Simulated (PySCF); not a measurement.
## Property calculation of BH4O (charge −1)

The run: property calculation of BH4O, charge −1, SMILES [BH3-]O. Method and program: mPW1K/aug-pcseg-2, RKS (PySCF 2.14.0).

The geometry comes from this level: GFN2-xTB.

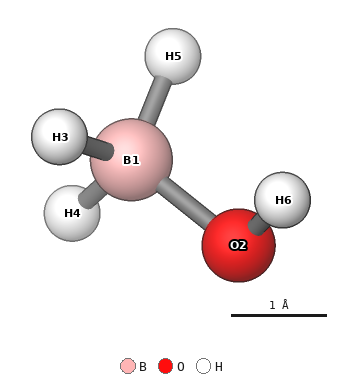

**Figure 1.** The input geometry (ball-and-stick view, seen at a tilt; atoms are numbered from 1 in the order of the input). Bond lengths as drawn: B–H 1.22 to 1.25 Å, B–O 1.51 Å and H–O 0.96 Å.

Input (job.py)
```python
import numpy
from pyscf import gto, scf, dft, lo
from pyscf import df

mol = gto.M(
    atom='''
B   -0.074670  -0.173680  -0.316420
O   -0.013550   1.016190   0.603980
H    1.062740  -0.650510  -0.499740
H   -0.542300   0.195170  -1.379270
H   -0.789000  -1.072510   0.169030
H    0.356770   0.685330   1.422430
''',
    charge=-1,
    max_memory=1860,
    verbose=4,
    symmetry=True,
    basis='aug-pcseg-2',
)

mf = dft.RKS(mol)
mf.xc = 'mpw1k'
mf = mf.density_fit(auxbasis=df.aug_etb(mol, beta=2.0))
mf.kernel()

e_final = mf.e_tot
print(f'total energy: {e_final:.8f} hartree')
dip = mf.dip_moment()
pop, q = mf.mulliken_pop()
quad = mf.quad_moment()
occ = mf.mo_coeff[:, mf.mo_occ > 0]
iaos = lo.vec_lowdin(lo.iao.iao(mol, occ), mf.get_ovlp())
c = iaos.T @ mf.get_ovlp() @ occ
pop_iao, q_iao = scf.hf.mulliken_pop(lo.iao.reference_mol(mol), (c * mf.mo_occ[mf.mo_occ > 0]) @ c.T, numpy.eye(c.shape[0]), verbose=0)
print('IAO charges', numpy.round(q_iao, 4))
```

Launch command:
```bash
OMP_NUM_THREADS=1 python job.py
```

Output
```
PySCF version 2.14.0

[INPUT] num. atoms = 6
[INPUT] num. electrons = 18
[INPUT] charge = -1
[INPUT] spin (= nelec alpha-beta = 2S) = 0
[INPUT] symmetry True subgroup None
[INPUT] Mole.unit = angstrom
[INPUT] Symbol           X                Y                Z      unit          X                Y                Z       unit  Magmom
[INPUT]  1 B     -0.074670000000  -0.173680000000  -0.316420000000 AA   -0.141105849721  -0.328207633314  -0.597947140335 Bohr   0.0
[INPUT]  2 O     -0.013550000000   1.016190000000   0.603980000000 AA   -0.025605788988   1.920320790522   1.141356784715 Bohr   0.0
[INPUT]  3 H      1.062740000000  -0.650510000000  -0.499740000000 AA    2.008287541620  -1.229285741291  -0.944371733490 Bohr   0.0
[INPUT]  4 H     -0.542300000000   0.195170000000  -1.379270000000 AA   -1.024798477352   0.368817847731  -2.606442551829 Bohr   0.0
[INPUT]  5 H     -0.789000000000  -1.072510000000   0.169030000000 AA   -1.490993912282  -2.026750165857   0.319420406835 Bohr   0.0
[INPUT]  6 H      0.356770000000   0.685330000000   1.422430000000 AA    0.674197589461   1.295086004948   2.688003131365 Bohr   0.0

nuclear repulsion = 33.2722521460051
point group symmetry = C1
symmetry origin: [0. 0. 0.]
symmetry axis x: [1. 0. 0.]
symmetry axis y: [0. 1. 0.]
symmetry axis z: [0. 0. 1.]
num. orbitals of irrep A = 184
number of shells = 20
number of NR pGTOs = 228
number of NR cGTOs = 184
basis = aug-pcseg-2
ecp = {}
ETB for H: l = 0, exps = 0.044614 * 2^n , n = 0..11
ETB for H: l = 1, exps = 0.0772737147288779 * 2^n , n = 0..8
ETB for H: l = 2, exps = 0.133842 * 2^n , n = 0..4
ETB for B: l = 0, exps = 0.049764 * 2^n , n = 0..14
ETB for B: l = 1, exps = 0.04078494163291153 * 2^n , n = 0..12
ETB for B: l = 2, exps = 0.033426 * 2^n , n = 0..10
ETB for B: l = 3, exps = 0.05789495294064933 * 2^n , n = 0..7
ETB for B: l = 4, exps = 0.100276 * 2^n , n = 0..4
ETB for O: l = 0, exps = 0.127244 * 2^n , n = 0..14
ETB for O: l = 1, exps = 0.10351925034504453 * 2^n , n = 0..12
ETB for O: l = 2, exps = 0.084218 * 2^n , n = 0..10
ETB for O: l = 3, exps = 0.14587158695236024 * 2^n , n = 0..7
ETB for O: l = 4, exps = 0.25266 * 2^n , n = 0..4

******** <class 'pyscf.df.df_jk.DFRKS'> ********
method = DFRKS
initial guess = minao
damping factor = 0
level_shift factor = 0
DIIS = <class 'pyscf.scf.diis.CDIIS'>
diis_start_cycle = 1
diis_space = 8
diis_damp = 0
SCF conv_tol = 1e-09
SCF conv_tol_grad = None
SCF max_cycles = 50
direct_scf = False
XC library pyscf.dft.libxc version 7.0.0
    S. Lehtola, C. Steigemann, M. J.T. Oliveira, and M. A.L. Marques.,  SoftwareX 7, 1–5 (2018)
XC functionals = mpw1k
    B. J. Lynch, P. L. Fast, M. Harris, and D. G. Truhlar.,  J. Phys. Chem. A 104, 4811 (2000)
radial grids:
    Treutler-Ahlrichs [JCP 102, 346 (1995); DOI:10.1063/1.469408] (M4) radial grids

becke partition: Becke, JCP 88, 2547 (1988); DOI:10.1063/1.454033
pruning grids: <function nwchem_prune>
grids dens level: 3
symmetrized grids: True
atomic radii adjust function: <function treutler_atomic_radii_adjust>
small_rho_cutoff = 0
Set gradient conv threshold to 3.16228e-05
Initial guess from minao.
tot grids = 67360
******** <class 'pyscf.df.df.DF'> ********
auxbasis = {'H': [[0, [np.float64(91.369472), 1]], [0, [np.float64(45.684736), 1]], [0, [np.float64(22.842368), 1]], [0, [np.float64(11.421184), 1]], [0, [np.float64(5.710592), 1]], [0, [np.float64(2.855296), 1]], [0, [np.float64(1.427648), 1]], [0, [np.float64(0.713824), 1]], [0, [np.float64(0.356912), 1]], [0, [np.float64(0.178456), 1]], [0, [np.float64(0.089228), 1]], [0, [np.float64(0.044614), 1]], [1, [np.float64(19.78207097059274), 1]], [1, [np.float64(9.89103548529637), 1]], [1, [np.float64(4.945517742648185), 1]], [1, [np.float64(2.4727588713240927), 1]], [1, [np.float64(1.2363794356620463), 1]], [1, [np.float64(0.6181897178310232), 1]], [1, [np.float64(0.3090948589155116), 1]], [1, [np.float64(0.1545474294577558), 1]], [1, [np.float64(0.0772737147288779), 1]], [2, [np.float64(2.141472), 1]], [2, [np.float64(1.070736), 1]], [2, [np.float64(0.535368), 1]], [2, [np.float64(0.267684), 1]], [2, [np.float64(0.133842), 1]]], 'B': [[0, [np.float64(815.333376), 1]], [0, [np.float64(407.666688), 1]], [0, [np.float64(203.833344), 1]], [0, [np.float64(101.916672), 1]], [0, [np.float64(50.958336), 1]], [0, [np.float64(25.479168), 1]], [0, [np.float64(12.739584), 1]], [0, [np.float64(6.369792), 1]], [0, [np.float64(3.184896), 1]], [0, [np.float64(1.592448), 1]], [0, [np.float64(0.796224), 1]], [0, [np.float64(0.398112), 1]], [0, [np.float64(0.199056), 1]], [0, [np.float64(0.099528), 1]], [0, [np.float64(0.049764), 1]], [1, [np.float64(167.05512092840561), 1]], [1, [np.float64(83.52756046420281), 1]], [1, [np.float64(41.763780232101404), 1]], [1, [np.float64(20.881890116050702), 1]], [1, [np.float64(10.440945058025351), 1]], [1, [np.float64(5.2204725290126754), 1]], [1, [np.float64(2.6102362645063377), 1]], [1, [np.float64(1.3051181322531689), 1]], [1, [np.float64(0.6525590661265844), 1]], [1, [np.float64(0.3262795330632922), 1]], [1, [np.float64(0.1631397665316461), 1]], [1, [np.float64(0.08156988326582305), 1]], [1, [np.float64(0.04078494163291153), 1]], [2, [np.float64(34.228224), 1]], [2, [np.float64(17.114112), 1]], [2, [np.float64(8.557056), 1]], [2, [np.float64(4.278528), 1]], [2, [np.float64(2.139264), 1]], [2, [np.float64(1.069632), 1]], [2, [np.float64(0.534816), 1]], [2, [np.float64(0.267408), 1]], [2, [np.float64(0.133704), 1]], [2, [np.float64(0.066852), 1]], [2, [np.float64(0.033426), 1]], [3, [np.float64(7.410553976403114), 1]], [3, [np.float64(3.705276988201557), 1]], [3, [np.float64(1.8526384941007785), 1]], [3, [np.float64(0.9263192470503893), 1]], [3, [np.float64(0.46315962352519463), 1]], [3, [np.float64(0.23157981176259732), 1]], [3, [np.float64(0.11578990588129866), 1]], [3, [np.float64(0.05789495294064933), 1]], [4, [np.float64(1.604416), 1]], [4, [np.float64(0.802208), 1]], [4, [np.float64(0.401104), 1]], [4, [np.float64(0.200552), 1]], [4, [np.float64(0.100276), 1]]], 'O': [[0, [np.float64(2084.765696), 1]], [0, [np.float64(1042.382848), 1]], [0, [np.float64(521.191424), 1]], [0, [np.float64(260.595712), 1]], [0, [np.float64(130.297856), 1]], [0, [np.float64(65.148928), 1]], [0, [np.float64(32.574464), 1]], [0, [np.float64(16.287232), 1]], [0, [np.float64(8.143616), 1]], [0, [np.float64(4.071808), 1]], [0, [np.float64(2.035904), 1]], [0, [np.float64(1.017952), 1]], [0, [np.float64(0.508976), 1]], [0, [np.float64(0.254488), 1]], [0, [np.float64(0.127244), 1]], [1, [np.float64(424.0148494133024), 1]], [1, [np.float64(212.0074247066512), 1]], [1, [np.float64(106.0037123533256), 1]], [1, [np.float64(53.0018561766628), 1]], [1, [np.float64(26.5009280883314), 1]], [1, [np.float64(13.2504640441657), 1]], [1, [np.float64(6.62523202208285), 1]], [1, [np.float64(3.312616011041425), 1]], [1, [np.float64(1.6563080055207124), 1]], [1, [np.float64(0.8281540027603562), 1]], [1, [np.float64(0.4140770013801781), 1]], [1, [np.float64(0.20703850069008906), 1]], [1, [np.float64(0.10351925034504453), 1]], [2, [np.float64(86.239232), 1]], [2, [np.float64(43.119616), 1]], [2, [np.float64(21.559808), 1]], [2, [np.float64(10.779904), 1]], [2, [np.float64(5.389952), 1]], [2, [np.float64(2.694976), 1]], [2, [np.float64(1.347488), 1]], [2, [np.float64(0.673744), 1]], [2, [np.float64(0.336872), 1]], [2, [np.float64(0.168436), 1]], [2, [np.float64(0.084218), 1]], [3, [np.float64(18.67156312990211), 1]], [3, [np.float64(9.335781564951056), 1]], [3, [np.float64(4.667890782475528), 1]], [3, [np.float64(2.333945391237764), 1]], [3, [np.float64(1.166972695618882), 1]], [3, [np.float64(0.583486347809441), 1]], [3, [np.float64(0.2917431739047205), 1]], [3, [np.float64(0.14587158695236024), 1]], [4, [np.float64(4.04256), 1]], [4, [np.float64(2.02128), 1]], [4, [np.float64(1.01064), 1]], [4, [np.float64(0.50532), 1]], [4, [np.float64(0.25266), 1]]]}
init E= -102.311315814036
  HOMO = -0.335093302581619  LUMO = -0.0147107715492423  gap/eV = 8.71805
cycle= 1 E= -102.409460399178  delta_E= -0.0981  |g|= 0.708  |ddm|=  2.5
  HOMO = 0.0810503372909954  LUMO = 0.116118116917592  gap/eV = 0.95424
cycle= 2 E= -102.321184605297  delta_E= 0.0883  |g|= 1.01  |ddm|= 5.36
  HOMO = -0.0570539655673397  LUMO = 0.114214402950601  gap/eV = 4.66045
cycle= 3 E= -102.524771757908  delta_E= -0.204  |g|= 0.0672  |ddm|= 2.91
  HOMO = -0.0687790092913358  LUMO = 0.113766929851808  gap/eV = 4.96733
cycle= 4 E= -102.525707200752  delta_E= -0.000935  |g|= 0.0236  |ddm|= 0.737
  HOMO = -0.0666691960461439  LUMO = 0.113779235697218  gap/eV = 4.91025
cycle= 5 E= -102.525872519645  delta_E= -0.000165  |g|= 0.00305  |ddm|= 0.205
  HOMO = -0.0671483433276521  LUMO = 0.113721604193018  gap/eV = 4.92172
cycle= 6 E= -102.525875249141  delta_E= -2.73e-06  |g|= 0.000442  |ddm|= 0.0281
  HOMO = -0.067144330024596  LUMO = 0.113732394694426  gap/eV = 4.92191
cycle= 7 E= -102.525875339387  delta_E= -9.02e-08  |g|= 0.000136  |ddm|= 0.00566
  HOMO = -0.0671546216226213  LUMO = 0.113727990215818  gap/eV = 4.92207
cycle= 8 E= -102.525875346433  delta_E= -7.05e-09  |g|= 2.73e-05  |ddm|= 0.00141
  HOMO = -0.0671484403448321  LUMO = 0.113728245450384  gap/eV = 4.92191
cycle= 9 E= -102.525875346762  delta_E= -3.29e-10  |g|= 3.62e-06  |ddm|= 0.00017
  HOMO = -0.0671494299146955  LUMO = 0.113727959373068  gap/eV = 4.92192
```

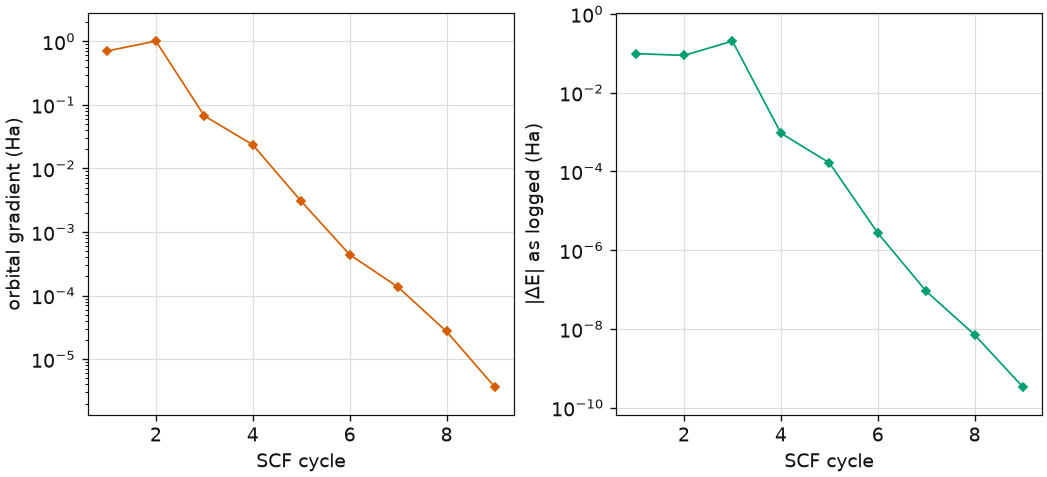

**Figure 2.** Convergence of the self-consistent field: orbital gradient and size of the energy change against the SCF cycle. The residual falls almost steadily, with no more than small rises.

```
Extra cycle  E= -102.525875346767  delta_E= -4.32e-12  |g|= 3.12e-06  |ddm|= 2.03e-05
converged SCF energy = -102.525875346767
total energy: -102.52587535 hartree

WARN: System has nonzero charge -1; the dipole moment is origin-dependent.
Location of origin: [0. 0. 0.]

Dipole moment(X, Y, Z, Debye):  0.73484, -0.48314,  1.73645
 ** Mulliken pop  **
pop of  0 B 1s            1.99860
pop of  0 B 2s            0.48108
pop of  0 B 3s           -0.35619
pop of  0 B 4s            1.87855
pop of  0 B 5s            0.07889
pop of  0 B 2px           0.36898
pop of  0 B 2py           0.32600
pop of  0 B 2pz           0.35335
pop of  0 B 3px           0.33061
pop of  0 B 3py           0.21242
pop of  0 B 3pz           0.27305
pop of  0 B 4px           0.12315
pop of  0 B 4py           0.10642
pop of  0 B 4pz           0.08535
pop of  0 B 5px          -0.00621
pop of  0 B 5py          -0.00157
pop of  0 B 5pz          -0.00151
pop of  0 B 3dxy          0.00372
pop of  0 B 3dyz          0.00467
pop of  0 B 3dz^2         0.00283
pop of  0 B 3dxz          0.00196
pop of  0 B 3dx2-y2       0.00261
pop of  0 B 4dxy          0.02224
pop of  0 B 4dyz          0.01406
pop of  0 B 4dz^2         0.01724
pop of  0 B 4dxz          0.01134
pop of  0 B 4dx2-y2       0.00980
pop of  0 B 5dxy         -0.00028
pop of  0 B 5dyz         -0.00207
pop of  0 B 5dz^2         0.00660
pop of  0 B 5dxz          0.00444
pop of  0 B 5dx2-y2       0.00165
pop of  0 B 4f-3          0.00040
pop of  0 B 4f-2          0.00074
pop of  0 B 4f-1          0.00079
pop of  0 B 4f+0          0.00041
pop of  0 B 4f+1          0.00022
pop of  0 B 4f+2          0.00074
pop of  0 B 4f+3          0.00040
pop of  0 B 5f-3          0.00078
pop of  0 B 5f-2         -0.00070
pop of  0 B 5f-1         -0.00153
pop of  0 B 5f+0         -0.00183
pop of  0 B 5f+1          0.00070
pop of  0 B 5f+2         -0.00293
pop of  0 B 5f+3          0.00096
pop of  1 O 1s            1.99831
pop of  1 O 2s            0.61377
pop of  1 O 3s            0.81500
pop of  1 O 4s            0.40213
pop of  1 O 5s            0.02817
pop of  1 O 2px           0.73462
pop of  1 O 2py           0.67548
pop of  1 O 2pz           0.59006
pop of  1 O 3px           0.73979
pop of  1 O 3py           0.70519
pop of  1 O 3pz           0.60288
pop of  1 O 4px           0.33941
pop of  1 O 4py           0.33138
pop of  1 O 4pz           0.19364
pop of  1 O 5px           0.00826
pop of  1 O 5py           0.00062
pop of  1 O 5pz          -0.00423
pop of  1 O 3dxy          0.00025
pop of  1 O 3dyz          0.00068
pop of  1 O 3dz^2         0.00050
pop of  1 O 3dxz          0.00046
pop of  1 O 3dx2-y2       0.00028
pop of  1 O 4dxy          0.00255
pop of  1 O 4dyz          0.00582
pop of  1 O 4dz^2         0.00241
pop of  1 O 4dxz          0.00201
pop of  1 O 4dx2-y2       0.00329
pop of  1 O 5dxy         -0.00335
pop of  1 O 5dyz          0.02906
pop of  1 O 5dz^2        -0.00689
pop of  1 O 5dxz         -0.00349
pop of  1 O 5dx2-y2       0.01431
pop of  1 O 4f-3          0.00011
pop of  1 O 4f-2          0.00013
pop of  1 O 4f-1          0.00012
pop of  1 O 4f+0          0.00012
pop of  1 O 4f+1          0.00021
pop of  1 O 4f+2          0.00023
pop of  1 O 4f+3          0.00009
pop of  1 O 5f-3          0.00081
pop of  1 O 5f-2         -0.00238
pop of  1 O 5f-1         -0.00145
pop of  1 O 5f+0         -0.00010
pop of  1 O 5f+1         -0.00007
pop of  1 O 5f+2          0.00129
pop of  1 O 5f+3         -0.00031
pop of  2 H 1s            0.41459
pop of  2 H 2s            0.58977
pop of  2 H 3s           -0.26995
pop of  2 H 4s            0.00068
pop of  2 H 2px           0.00135
pop of  2 H 2py           0.00043
pop of  2 H 2pz           0.00030
pop of  2 H 3px           0.01066
pop of  2 H 3py           0.00395
pop of  2 H 3pz           0.00342
pop of  2 H 4px          -0.02385
pop of  2 H 4py          -0.02360
pop of  2 H 4pz          -0.01141
pop of  2 H 3dxy          0.00027
pop of  2 H 3dyz          0.00005
pop of  2 H 3dz^2         0.00011
pop of  2 H 3dxz          0.00015
pop of  2 H 3dx2-y2       0.00026
pop of  2 H 4dxy         -0.00047
pop of  2 H 4dyz          0.00049
pop of  2 H 4dz^2         0.00060
pop of  2 H 4dxz         -0.00156
pop of  2 H 4dx2-y2      -0.00251
pop of  3 H 1s            0.42176
pop of  3 H 2s            0.58234
pop of  3 H 3s           -0.23567
pop of  3 H 4s           -0.01104
pop of  3 H 2px           0.00055
pop of  3 H 2py           0.00034
pop of  3 H 2pz           0.00142
pop of  3 H 3px           0.00541
pop of  3 H 3py           0.00372
pop of  3 H 3pz           0.00916
pop of  3 H 4px          -0.03126
pop of  3 H 4py          -0.02176
pop of  3 H 4pz          -0.05728
pop of  3 H 3dxy          0.00006
pop of  3 H 3dyz          0.00024
pop of  3 H 3dz^2         0.00032
pop of  3 H 3dxz          0.00026
pop of  3 H 3dx2-y2       0.00004
pop of  3 H 4dxy         -0.00036
pop of  3 H 4dyz         -0.00195
pop of  3 H 4dz^2        -0.00470
pop of  3 H 4dxz         -0.00720
pop of  3 H 4dx2-y2      -0.00160
pop of  4 H 1s            0.41469
pop of  4 H 2s            0.58966
pop of  4 H 3s           -0.27038
pop of  4 H 4s            0.00063
pop of  4 H 2px           0.00074
pop of  4 H 2py           0.00092
pop of  4 H 2pz           0.00041
pop of  4 H 3px           0.00683
pop of  4 H 3py           0.00701
pop of  4 H 3pz           0.00420
pop of  4 H 4px          -0.02319
pop of  4 H 4py          -0.03031
pop of  4 H 4pz          -0.00530
pop of  4 H 3dxy          0.00030
pop of  4 H 3dyz          0.00020
pop of  4 H 3dz^2         0.00009
pop of  4 H 3dxz          0.00011
pop of  4 H 3dx2-y2       0.00016
pop of  4 H 4dxy         -0.00206
pop of  4 H 4dyz          0.00246
pop of  4 H 4dz^2         0.00132
pop of  4 H 4dxz         -0.00024
pop of  4 H 4dx2-y2      -0.00493
pop of  5 H 1s            0.41948
pop of  5 H 2s            0.32177
pop of  5 H 3s           -0.02407
pop of  5 H 4s            0.00177
pop of  5 H 2px           0.00479
pop of  5 H 2py           0.00409
pop of  5 H 2pz           0.00964
pop of  5 H 3px           0.02551
pop of  5 H 3py           0.02142
pop of  5 H 3pz           0.02784
pop of  5 H 4px           0.00466
pop of  5 H 4py          -0.03130
pop of  5 H 4pz           0.00136
pop of  5 H 3dxy          0.00060
pop of  5 H 3dyz          0.00199
pop of  5 H 3dz^2         0.00247
pop of  5 H 3dxz          0.00209
pop of  5 H 3dx2-y2       0.00051
pop of  5 H 4dxy         -0.00087
pop of  5 H 4dyz         -0.00589
pop of  5 H 4dz^2         0.00275
pop of  5 H 4dxz         -0.00033
pop of  5 H 4dx2-y2      -0.00224
 ** Mulliken atomic charges  **
charge of    0B =     -1.35094
charge of    1O =     -0.82119
charge of    2H =      0.30626
charge of    3H =      0.34720
charge of    4H =      0.30669
charge of    5H =      0.21197
Traceless quadrupole moment (Debye*A):

IAO charges [-0.2493 -0.7364 -0.1235 -0.0877 -0.1234  0.3203]
```

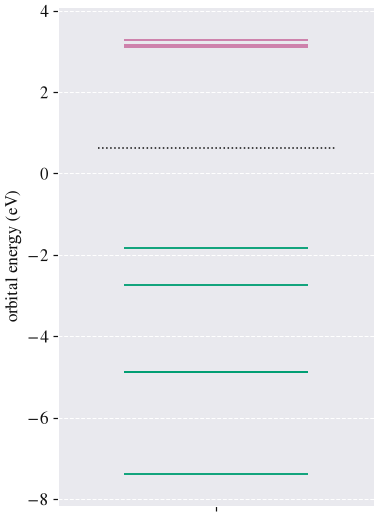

**Figure 3.** Orbital energies near the frontier; the dotted line parts filled from empty levels, and levels within 0.02 eV of each other stand side by side. Highest filled −1.83 eV, lowest empty 3.09 eV, 4.92 eV apart.

Key numbers

```csv
quantity,value
outcome,converged
total energy,−102.525875 hartree
basis functions,184
HOMO,−1.83 eV
LUMO,3.09 eV
hardware,"1 thread of Intel Xeon @ 2.50GHz (Skylake/Cascade Lake), 128 GiB of memory available, shared host"
wall time,14 s
peak memory,0.69 GiB
```
